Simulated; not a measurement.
# Thermal expansion of NaCl

NaCl in the cubic space group Fm3̄m, a = 5.578 Å. Computed with PBE+D3(BJ) phonons in the quasi-harmonic approximation.

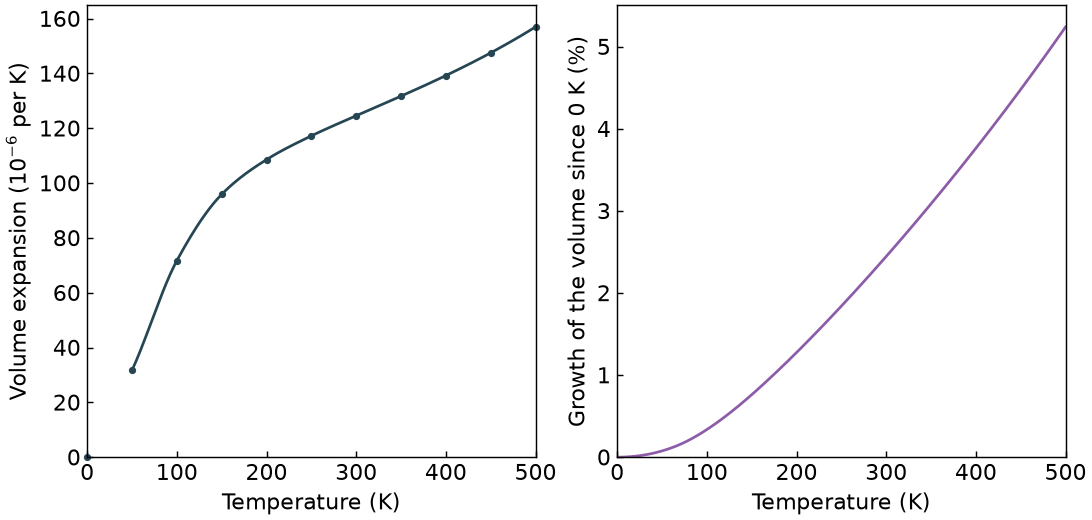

At 300 K the volume grows by 124.6 × 10⁻⁶ per kelvin, which is 41.5 × 10⁻⁶ for a length. From 0 to 500 K the volume grows by 5.24 % in all. The quasi-harmonic approximation behind this lets the phonons depend on the volume and on nothing else, which fails near melting.

Measured cost of this study's runs, whether or not they are used above (unnamed code, PBE+D3(BJ), NaCl, 2 atoms, k-mesh 8×8×8), all on 4 threads of Arm Neoverse V2, shared host:

| run | cutoff | q-mesh | wall time |
| --- | --- | --- | --- |
| cell relaxation | 420 eV | – | 1.2 s |
| DFPT phonons and thermal expansion | 487.2 eV | 4×4×4 | 7.5 min |
